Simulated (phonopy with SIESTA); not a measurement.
# Vibrational modes of TlI

TlI in the orthorhombic space group Cmcm, with a = 4.570 Å, b = 12.920 Å and c = 5.240 Å. The arrows show how the atoms move in one of the vibrations at the zone centre; half a period later all arrows turn round. Modes computed with LDA in SIESTA and phonopy from the forces in 1 × 1 × 1 supercells with displaced atoms (6 × 6 × 4 k-points for the unit cell).

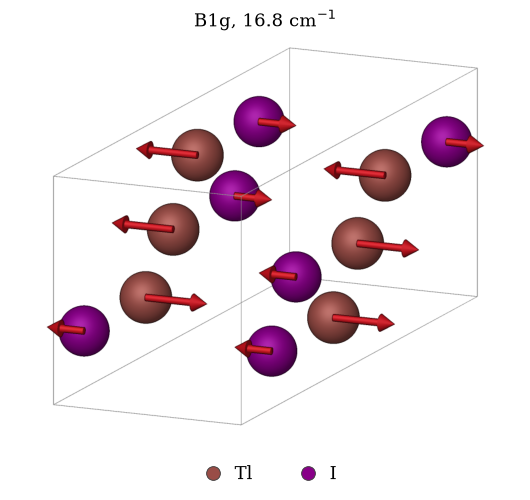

The B1g mode at 16.8 cm⁻¹: Tl has 81 % of the kinetic energy.

Run time: 11 min on 4 threads of Intel Xeon at 2.50GHz (Skylake/Cascade Lake), shared host (SIESTA, forces on displaced supercells, LDA, TlI, 4 atoms, k-mesh 6×6×4, basis DZP, supercell 1×1×1).
